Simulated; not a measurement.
# Charge state 0 of Ag_Al in AlN (P6_3mc), part 2 of 2

Aim: the structure, spin and electronic states of Ag_Al in AlN (P6_3mc) with charge 0. The model is a cell of 72 host atoms with 1 Al taken out and 1 Ag put in.

Plane-wave PAW DFT, r2SCAN; relaxation and single points of a defect supercell.

So far: Set-up; Geometry, r2SCAN.

## Step 3: Single point on the relaxed structure

Level of this step: plane-wave PAW DFT, r2SCAN; single point of a neutral defect supercell on the structure relaxed with r2SCAN; PAW set soft_1.

The relaxed structure is kept and the sampling changed to a 2×2×2 shifted mesh. This run also reports how far each state near the gap is spread.

The sampling is now a 2×2×2 shifted mesh.

Contents of q0.point/input.yaml:

```yaml
crystal:
  checkpoint: "../q0.relax.run"
  host: checkpoint
basis:
  ecutwfc: 500
  xc_grid: 2
hamiltonian:
  xc: r2scan
  pseudopotentials: { kind: paw, paw: { folder: soft_1 } }
kpoints:
  mp_grid: { grid: [2, 2, 2], shift: [0.5, 0.5, 0.5] }
scf:
  occupations: { method: fermi_dirac, width: 0.01 }
  max_iter: 60
output:
  forces: true
  eigenvalues: true
  charged_corrections:
    epsilon: [4.49, 4.49, 4.72]
    static_epsilon: [8.15, 8.15, 9.65]
    defect_position: [0.444444, 0.555556, 0.499602]
  eigenstates: { localisation: true }
  populations: true
  band_densities: [{ bands: [v1, v1] }, { bands: [c1, c1] }]
  write_density: true
  write_potential: true
  volumetric_format: npy
checkpoint:
  read: "../q0.relax.run"
  write: "../q0.point.run"
  compress: false
  write_wavefunctions: false
  write_every: 100000
```

On the command line:

```
> dft run input.yaml --threads 4 --pin off --max-ram 15073MiB --backend cpu --events-out ev --progress --plain --runs-dir out
```

Numbers of over 12 decimals in the logs are rounded to 6 here.

The program printed:

```text
[...]
crystal.checkpoint: the structure is that of <dir>, a `relax` run, at its step 9: its result, under r2scan at a charge of 0 e; 72 atoms read, 0 with a starting moment; crystal.structure_sha256 for this input is
[...]
Crystal: 72 atoms, lattice volume = 748.907 Å³
Basis set: ecut = 500 eV, 18913 PW (Γ), exchange–correlation on 144×144×150 points (8 copies of the dense FFT grid, shifted against one another)
Bands: 224, of which v1, the nominal top of the filled ones, is band 152 counted from 1 (151 counted from 0)
Symmetry: 1 space group operations
[...]
k-points: 4 of 8 (time reversal used)
[...]
Stability of the state it starts from, as read at its close in the unpolarized treatment: not read negative (Ritz values of 1 − χ₀K, real part plus size of imaginary part, from 1.1 to 1.1, by its mixing steps under no symmetry)
[...]
SCF iter  15: F=-40480.344127 eV  HF=-40480.344127 eV  |F-HF|=1.21e-8  |Δ(HF+E_count)|=   1.09e-8  Δρ=1.20e-6  dr2=1.44e-8  dr2_τ=3.81e-10  ethr=3.29e-11  ⟨swp⟩=11.2  Hψ=5635  notcnv=0
SCF 1 converged in 15 iterations: F = -40480.344127 eV  dr2 = 1.44e-8
[...]
SCF converged after 15 iterations
Free energy (F): -40480.344127 eV
[...]
Internal energy: -40480.327557 eV  (E = F + TS)
E sigma→0 (E₀):  -40480.335842 eV
Entropy (-TS):   -0.016570 eV (-0.230 meV/atom)
Fermi energy:    8.040159 eV
[...]
--- Forces (eV/Å), atoms counted from 1 ---
  atom   1  Al     0.06148737    -0.01610352    -0.05320093
  atom   2  Al     0.22633390    -0.10220742     0.14930356
  [... 6 atoms left out ...]
  atom   9  Al     0.09868026    -0.00871549    -0.20384467
  [... 1 atom left out ...]
  atom  11  N      0.14754111    -0.07177787    -0.11042855
  [... 1 atom left out ...]
  atom  13  Al     0.17355644     0.08811125     0.05503940
  [... 20 atoms left out ...]
  atom  34  Ag    -0.07292518     0.09659309    -0.07564415
  atom  35  N     -0.04191842    -0.05136787    -0.20270829
  atom  36  N     -0.08677973     0.05684519    -0.02467896
  [... 3 atoms left out ...]
  atom  40  N     -0.09588101     0.07708354     0.33153675
  atom  41  Al     0.04453256    -0.08552393    -0.20157102
  [... 1 atom left out ...]
  atom  43  N      0.07707799    -0.08742133    -0.03046722
  [... 1 atom left out ...]
  atom  45  Al     0.01172261    -0.19448750     0.07321698
  [... 27 atoms left out ...]
  max |Σ_I F_I| component: 3.27e-2 eV/Å
--- Band table (eV) ---
[...]
[... further k-points left out ...]
--- Löwdin populations: 72 sites ---
  site symbol       q [e]
     0     Al      1.8629
     1     Al      1.8837
  [... 6 atoms left out ...]
     8     Al      1.8865
  [... 1 atom left out ...]
    10      N      6.0493
  [... 1 atom left out ...]
    12     Al      1.8774
  [... 20 atoms left out ...]
    33     Ag     17.8953
    34      N      6.0080
    35      N      6.0455
  [... 3 atoms left out ...]
    39      N      5.9415
    40     Al      1.8867
  [... 1 atom left out ...]
    42      N      6.0410
  [... 1 atom left out ...]
    44     Al      1.8772
  [... 27 atoms left out ...]
  spilling = 0.008183 (of n_electrons = 304.000000)
--- Band densities, each state counted as filled ---
  window                                       electrons  max residual (eV)  cut levels
  bands: [v1, v1]                               2.000000             2.6e-9           0
  bands: [c1, c1]                               2.000000             1.1e-8           0
```

It took 2 min on 4 threads of Arm Neoverse V1, shared host; peak memory 4.1 GiB; 7.2 min of CPU time.

In the SCF lines HF is the Harris–Foulkes energy and dr2 the Hartree energy of the density residual, in eV; the loop may stop once dr2 is under the threshold and the program's other checks hold. Hψ counts applications of the Hamiltonian.

Under r2SCAN at a 2×2×2 shifted mesh the largest force component on this structure is 0.33 eV/Å, so it isn't at rest in these settings.

From eigenstates.tsv, first k-point; energies on the run's zero. The participation number counts the atoms that a state is spread over, of 72; bands count from 0.

```csv
spin,band,energy (eV),occupation,participation,largest share on,share
both,146,6.687,2.00,42.6,N19,0.04
both,147,6.733,2.00,37.1,N36,0.06
both,148,6.815,2.00,37.9,N28,0.05
both,149,6.869,2.00,40.7,N11,0.05
both,150,7.643,2.00,6.4,Ag34,0.27
both,151,7.885,2.00,7.8,Ag34,0.23
both,152,8.060,0.24,6.7,Ag34,0.25
both,153,13.124,0.00,67.9,Al1,0.02
both,154,13.158,0.00,64.2,N19,0.03
both,155,13.194,0.00,61.9,Ag34,0.03
both,156,13.387,0.00,62.0,Al18,0.03
```

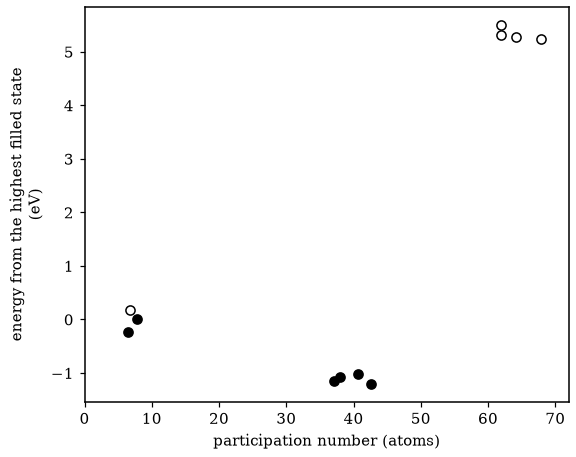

States next to the filling edge at the first k-point: energy against spread. Filled marks are occupied, open marks empty.

Valence electrons by atom (Löwdin), nearest atoms first, with the excess over far atoms of the same element, which can also hold differences between inequivalent host sites (the log counts sites from 0):

```csv
atom,distance from the centre (Å),electrons,excess
Ag34,0.07,17.895,-
N40,2.06,5.941,-0.126
N11,2.15,6.049,-0.018
N43,2.15,6.041,-0.026
N35,2.16,6.008,-0.059
N36,3.02,6.045,-0.022
Al13,3.09,1.877,0.015
Al45,3.09,1.877,0.015
```

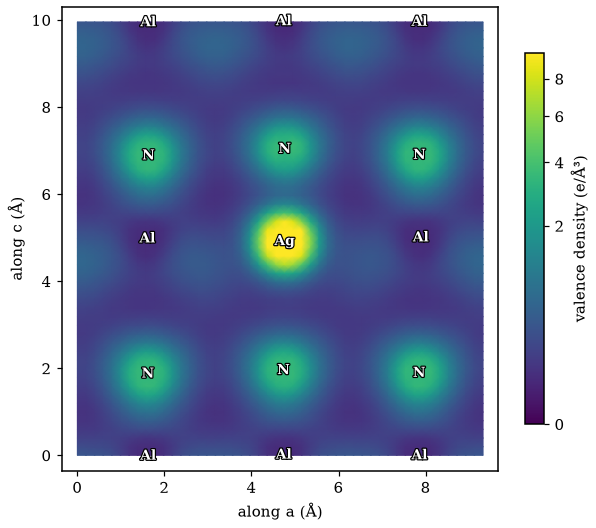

Valence density in the ac plane at fractional y = 0.556, through the centre, with atoms of Al and N and Ag within 0.45 Å of it. It is the smooth field of the valence electrons, not physical close to the nuclei. The colour scale is stretched toward low values.

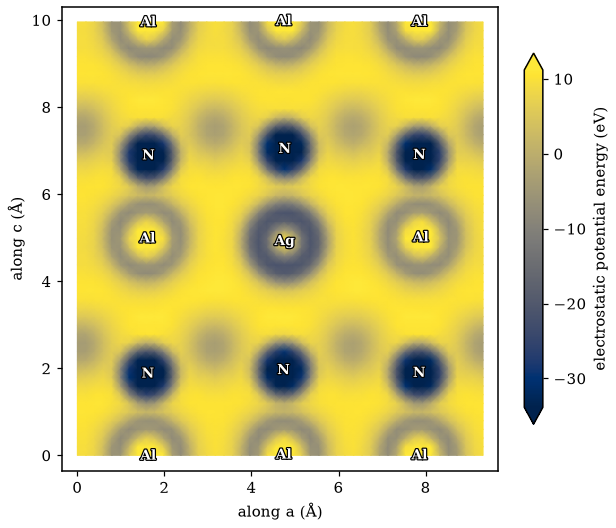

Electrostatic potential energy in the ac plane at fractional y = 0.556, through the centre, with atoms of Al and N and Ag within 0.45 Å of it. With pseudopotentials it is smooth inside the atoms' cores, unlike the true potential.

From the caveats of place-levels on the r2SCAN run of this state at a 2×2×2 shifted mesh, each cut to its opening words:

- charge 0: its displacements don't fall off away from the defect: farther atoms stand 0.011 Å off the host's places

## Step 4: Results

- charge: 0
- total moment: none, the run has no spin polarisation
- energy over the lowest state of this charge, uncorrected: 0.33 eV
- energy gained in the first finished relaxation of this state as set up: 4.56 eV, from the randomly displaced start
- largest displacement from the ideal sites: 0.28 Å
- neighbours of Ag34: N 2.10, N 2.12, N 2.15, N 2.16, N 2.96, Al 3.03, Al 3.06, Al 3.07 Å
- move of Ag34 off its site: 0.08 Å
- states at the filling edge: filled in part

**Reading.** At charge 0 the cell relaxes by 4.56 eV from its start (a figure that depends in part on that start) in its first finished relaxation; after the last one (r2SCAN) atoms stand up to 0.28 Å from the ideal sites. place-levels (r2SCAN) holds charge 0 at 2 μB (lowest) and 0 μB (0.33 eV over the lowest), and puts (+1/0) at 0.62 eV and (0/−1) at 1.44 eV above the valence top, with a gap of 4.88 eV. Another run of this charge, with another spin or start, lies 0.33 eV lower under r2SCAN at a 2×2×2 shifted mesh, so this is not the ground state. The energy fell by 4.564 eV from the randomly displaced start; against the sites as typed, N35 ends farthest off, by 0.28 Å, once the mean shift is taken out. Under r2SCAN at a 2×2×2 shifted mesh, some levels at the filling edge are filled in part, under a smearing of 0.01 eV. Limits: r2SCAN makes the gap too small and tends to spread out bound carriers; spin–orbit coupling, which can matter with heavy atoms, is left out; force components of up to 0.33 eV/Å remain in a run at the final settings.

[Logs are printed without paths, hosts, clocks, repeated set-up lines and the standing remarks that a program may print on its own settings, such as how far it seeks lower states.]

[Hosts, paths, dates, database ids (printed as entryN), source tags and the programs' standing remarks are cut or masked in the printed files.]

[A defect's name tells the site on which it was built; relaxed atoms can leave that site.]

[For some hosts the program warned that the k-mesh of the response run may be too coarse for force constants and the static dielectric constant; such warnings are not shown here.]
